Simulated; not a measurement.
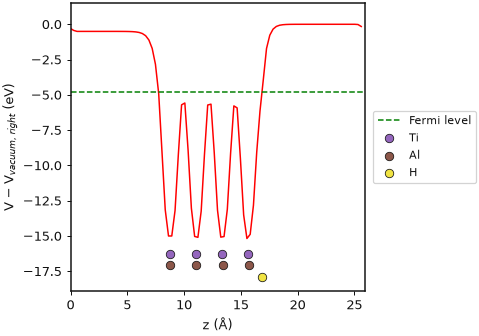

Plane-averaged electrostatic potential energy of an electron across the slab; circles at the bottom mark the heights of the atoms (positions after relaxation).

Calculation on a (101) slab cut from TiAl (P4/mmm), of composition Ti4Al4H (not the bulk's), ended by TiAl planes, 9 atoms in the cell; a = 2.80 Å, b = 4.91 Å, c = 25.90 Å, α = 90.00°, β = 90.00°, γ = 90.00°.

Level of theory: DFT PBEsol, scalar-relativistic, plane waves, PAW, no spin polarisation, 10×6×1 k mesh, Gaussian smearing of 0.1 eV.

Read off the work function of each face.

The work function is 4.78 eV at the right face and 4.28 eV at the left.

Do the two faces differ, and what does that say about the slab's dipole?

The vacuum level is 0.50 eV higher at the right than at the left, so the slab carries a dipole along its normal; the ramp in the vacuum, at or near the edge of the plot, is the dipole correction that keeps each side flat.

How thick are slab and vacuum?

The outermost atoms are 8.0 Å apart, which leaves 17.9 Å of vacuum in a cell 25.9 Å high.

Time and hardware: the PBEsol relaxation behind this (9 atoms in its input) took 75 s on one thread of Intel Xeon 6975P-C (Granite Rapids), with a peak memory of 0.69 GiB. The host was shared with other jobs. The program was a development build.
